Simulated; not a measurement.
# Single-point calculation of Al2O3

- system: Al2O3 (10 atoms in the cell)
- method: DFT PBEsol, scalar-relativistic, plane waves, PAW, no spin polarisation

The structure derives from a Materials Project entry.

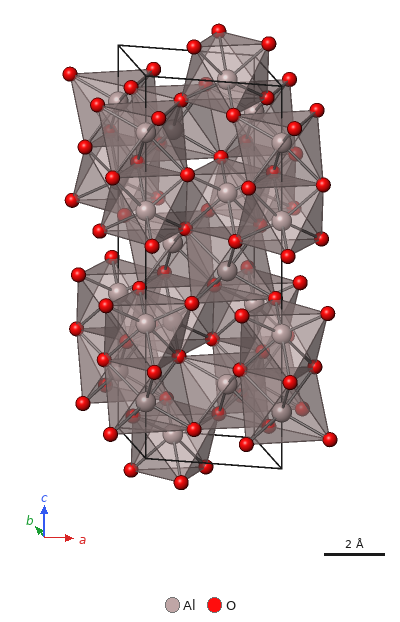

Figure 1. The structure as given in the input (polyhedral view of the cell 3 times as large as that of the calculation, set on its symmetry axes, seen slightly off an axis; polyhedra are completed across the faces of the cell). An atom can appear more than once, as a periodic image.

Input:
```yaml
crystal:
  lattice:
    - [2.4025136104, 1.3870918797, 4.3720844159]
    - [-2.4025136104, 1.3870918797, 4.3720844159]
    - [0.0, -2.7741837594, 4.3720844159]
  atoms:
    - { symbol: Al, position: [0.147904, 0.147904, 0.147904] }
    - { symbol: Al, position: [0.352096, 0.352096, 0.352096] }
    - { symbol: Al, position: [0.647904, 0.647904, 0.647904] }
    - { symbol: Al, position: [0.852096, 0.852096, 0.852096] }
    - { symbol: O, position: [0.9438545, 0.5561455, 0.25] }
    - { symbol: O, position: [0.4438545, 0.75, 0.0561455] }
    - { symbol: O, position: [0.5561455, 0.25, 0.9438545] }
    - { symbol: O, position: [0.25, 0.9438545, 0.5561455] }
    - { symbol: O, position: [0.75, 0.0561455, 0.4438545] }
    - { symbol: O, position: [0.0561455, 0.4438545, 0.75] }
basis:
  ecutwfc: 420
kpoints:
  mp_grid: { grid: [6, 6, 6] }
hamiltonian:
  xc: pbesol
scf:
  occupations: { method: gaussian, width: 0.1 }
output:
  forces: true
  stress: true
  eigenvalues: true
```

Launch command:
```bash
dft run input.yaml --threads 8 --pin off --max-ram 16384MiB --backend cpu --events-out ev --progress --plain --runs-dir out
```

Output:
```
Engine: dft, aarch64-unknown-linux-gnu
Pseudopotentials: kind: paw
Pseudopotential: Al, paw, valence charge 3, recommended cutoff 420 eV (normal), Al.paw
Pseudopotential: O, paw, valence charge 6, recommended cutoff 420 eV (normal), O.paw
Functional definition: PBEsol
  exchange = pbesol_x
  correlation = pbesol_c
Crystal: 10 atoms, lattice volume = 87.420 Å³
Basis set: ecut = 420 eV, 1707 PW (Γ), exchange–correlation on 72×72×72 points (8 copies of the dense FFT grid, shifted against one another)
Bands: 34, of which v1, the nominal top of the filled ones, is band 24 counted from 1 (23 counted from 0)
Symmetry: 12 space group operations
Space group: R-3c (ITA 167), of the structure as read, at distance tolerance 4.4e-5 Å
k-points: 32 of 216
Non-local potential: Al, projectors of the file, l = 0: 2, l = 1: 2, l = 2: 1
Non-local potential: O, projectors of the file, l = 0: 2, l = 1: 2, l = 2: 1
PAW form: soft (Blöchl's): semilocal exchange-correlation on the pseudo side does not see the compensation charge
PAW frozen core: Al, regenerated for the run's functional, and the local potential with it (the file was generated under x = pbe(κ = 0.804, μ = 0.2195149727645171), c = pbe(β = 0.06672455060314922))
PAW frozen core: O, regenerated for the run's functional, and the local potential with it (the file was generated under x = pbe(κ = 0.804, μ = 0.2195149727645171), c = pbe(β = 0.06672455060314922))
PAW one-centre angular grid: Al, 110 points (default); XC on 64 Gauss nodes
PAW one-centre angular grid: O, 110 points (default); XC on 64 Gauss nodes
Initial density: superposition of atomic densities (neutral atoms: chi_scale 0, normalization atom), corrected by the library's trained network
Initial wavefunctions: pseudopotential atomic-orbital guess
Functional: x = pbesol(κ = 0.804, μ = 0.12345679012345678), c = pbesol(β = 0.046)
SCF iter   1: F=—  HF=-5478.871412 eV  |F-HF|=—  |Δ(HF+E_count)|=         —  Δρ=1.60e-2  dr2=1.71e-1  ethr=1.77e-3  ⟨swp⟩=7.8  Hψ=5784  notcnv=0  defer=10
preconditioner: auto → Resta (q_TF=auto, 2.469 Å⁻¹)  ε∞=3.6  [insulator: Δε(μ)=5.664 eV  Ē_g=17.017 eV  σ=0.100 eV  W_gap=1.00  n_scr=20 (ndim 8)  ℏωp=27.5 eV  f_vac=0.000  D(μ)=0.00/eV (n_scr^D=0)  ε∞_Penn≈3.6]
SCF iter   2: F=—  HF=-5478.820009 eV  |F-HF|=—  |Δ(HF+E_count)|=   5.14e-2  Δρ=2.07e-3  dr2=1.56e-3  ethr=3.57e-4  ⟨swp⟩=2.6  Hψ=2170  notcnv=0  defer=129
SCF iter   3: F=—  HF=-5478.820161 eV  |F-HF|=—  |Δ(HF+E_count)|=   1.52e-4  Δρ=1.10e-3  dr2=5.55e-4  ethr=3.26e-6  ⟨swp⟩=1.6  Hψ=1128  notcnv=0  defer=97
automatic band count: iteration 3 solves 33 bands in place of 34: the levels show a gap, and the empty bands left out lie too high to hold charge; the band table lists the bands solved (type scf.n_extra_bands for more)
SCF iter   4: F=—  HF=-5478.820230 eV  |F-HF|=—  |Δ(HF+E_count)|=   6.88e-5  Δρ=8.43e-5  dr2=5.60e-6  ethr=1.16e-6  ⟨swp⟩=2.0  Hψ=1544  notcnv=0  defer=97
SCF iter   5: F=—  HF=-5478.820243 eV  |F-HF|=—  |Δ(HF+E_count)|=   1.28e-5  Δρ=2.07e-5  dr2=2.64e-7  ethr=1.17e-8  ⟨swp⟩=2.6  Hψ=1782  notcnv=0  defer=97
SCF iter   6: F=-5478.820243 eV  HF=-5478.820243 eV  |F-HF|=5.96e-9  |Δ(HF+E_count)|=   5.23e-8  Δρ=3.22e-6  dr2=1.18e-8  ethr=2.08e-10  ⟨swp⟩=10.5  Hψ=4776  notcnv=0
SCF 1 converged in 6 iterations: F = -5478.820243 eV  dr2 = 1.18e-8
  greatest PAW one-centre occupation: 0.857 electrons in one spin orbital (limit 2), on the O atom at site 9 (counted from 0), in its partial waves of l = 0
```

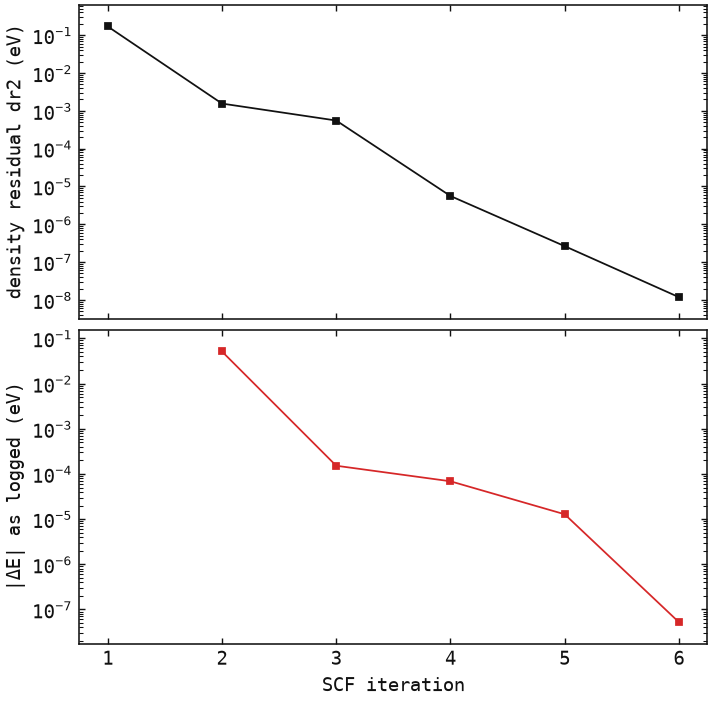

Figure 2. Convergence of the self-consistent field: density residual dr2 and size of the energy change against the SCF iteration. The residual falls at every step.

```
SCF converged after 6 iterations
Free energy (F): -5478.820243 eV
Harris-Foulkes:  -5478.820243 eV  (|F-HF|=5.96e-9)
Internal energy: -5478.820243 eV  (E = F + TS)
E sigma→0 (E₀):  -5478.820243 eV
Fermi energy:    10.161701 eV
--- Per-component energies (eV) ---
  E_band       = 48.290768
  E_kinetic    = 1173.659801
  E_local      = -1997.852622  (includes V_loc(G=0)·N_el)
  E_nonlocal   = 325.675947
  E_hartree    = 735.006674
  E_xc         = -604.596870
  E_vxc        = -691.028104  (∫ρ·V_xc dr)
  E_paw        = -2735.983321  (= ΣΔE_a)
  E_vpaw       = -232.191903  (= ΣTr[D̂ρ^β])
  E_aug_tail   = 0.015126  (compensation charges beyond the density's cutoff)
  E_ewald      = -2375.033261
  E_core_change = 0.288284  (= ΣΔE_core)
  E_smearing   = -0.000000  (= −TS)
  E_closure    = -0.000000  (closes the sum)
  Σ components = -5478.820243   (vs F -5478.820243, Δ=0.00e0)
--- Forces (eV/Å), atoms counted from 1 ---
  atom   1  Al    -0.00000000     0.00000000     0.00838781
  atom   2  Al     0.00000000     0.00000000    -0.00838781
  atom   3  Al     0.00000000    -0.00000000     0.00838781
  atom   4  Al     0.00000000    -0.00000000    -0.00838781
  atom   5  O      0.04971198    -0.00000000    -0.00000000
  atom   6  O      0.02485599     0.04305184     0.00000000
  atom   7  O     -0.02485599    -0.04305184    -0.00000000
  atom   8  O     -0.02485599     0.04305184     0.00000000
  atom   9  O      0.02485599    -0.04305184    -0.00000000
  atom  10  O     -0.04971198     0.00000000     0.00000000
  max |Σ_I F_I| component: 2.31e-17 eV/Å
--- Stress (GPa, compression-positive) ---
       -4.815708      -0.000000      -0.000000
       -0.000000      -4.815708      -0.000000
       -0.000000       0.000000      -4.920959
  P = ⅓ Tr σ = -4.8508 GPa (-48.508 kbar)
--- Band table (eV; the first three rows and the last of 32) ---
  k-point 0: bands = ["-11.6969", "-9.4336", "-9.1621", "-9.1621", "-8.8538", "-8.8538", "0.4634", "1.4393", "1.8241", "1.8241", "2.9258", "3.0364", "3.0364", "4.0343", "4.3606", "5.8884", "5.8884", "6.0242", "6.0242", "6.8048", "6.8048", "7.2443", "7.2443", "7.2719", "13.0515", "16.0496", "17.6068", "18.4230", "18.4230", "18.5788", "19.2772", "19.2772", "19.3545"]
  k-point 1: bands = ["-11.5573", "-9.5045", "-9.2411", "-9.1888", "-8.9199", "-8.8639", "0.6133", "1.2059", "1.6418", "2.3877", "2.4275", "2.9763", "3.8946", "4.5727", "4.6419", "5.4087", "5.7796", "5.9221", "6.0903", "6.4218", "6.6157", "6.9416", "7.2069", "7.2291", "13.6911", "16.5511", "17.1902", "18.0996", "18.1320", "18.4087", "19.4168", "19.5187", "19.8163"]
  k-point 2: bands = ["-11.1605", "-9.9493", "-9.2155", "-9.1893", "-9.0594", "-8.9268", "0.7992", "1.2462", "1.4819", "2.2862", "3.0458", "3.5165", "4.2860", "4.9118", "5.0274", "5.1380", "5.4651", "5.5868", "5.8627", "5.9436", "6.4575", "6.7485", "7.0636", "7.1017", "15.0074", "16.6951", "17.0503", "17.3754", "17.8246", "18.3796", "19.2092", "19.3284", "19.7983"]
  k-point 31: bands = ["-10.7268", "-10.7268", "-9.0266", "-9.0266", "-9.0266", "-9.0266", "1.7532", "1.7532", "2.9134", "2.9134", "2.9134", "2.9134", "3.2364", "3.2364", "5.0636", "5.0636", "5.3226", "5.3226", "5.3226", "5.3226", "6.9190", "6.9190", "6.9190", "6.9190", "15.5380", "15.5380", "18.0077", "18.0077", "19.3076", "19.3076", "19.6099", "19.6099", "19.6099"]
```

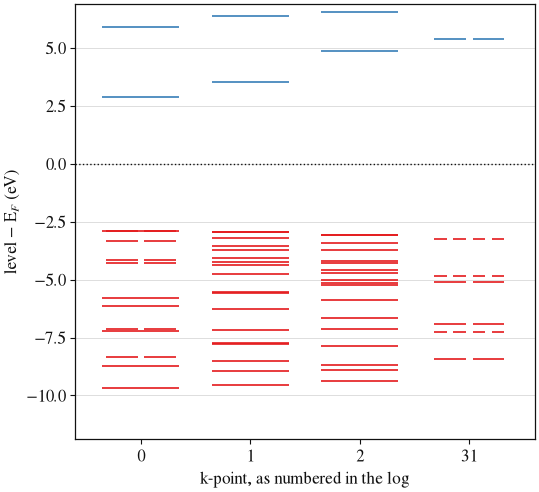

Figure 3. Kohn–Sham levels near the Fermi level (dotted) at the few k-points that the log prints; levels within 0.02 eV of each other stand side by side. Among these points the highest filled and lowest empty levels are 5.78 eV apart, which is the gap on the mesh.

Summary:

```tsv
quantity	value
outcome	converged
space group (tolerance 0.01 Å)	R-3c (167)
electrons treated	48
free energy	−5478.8202 eV
Fermi energy	10.162 eV
gap on the k-point mesh	5.78 eV
pressure	−4.85 GPa
largest force (length of the vector)	0.050 eV/Å
hardware	8 threads of Arm Neoverse V2, 24 GiB of memory available, shared host
wall time	0.69 s (CPU time 4.5 s)
peak memory	0.39 GiB
```
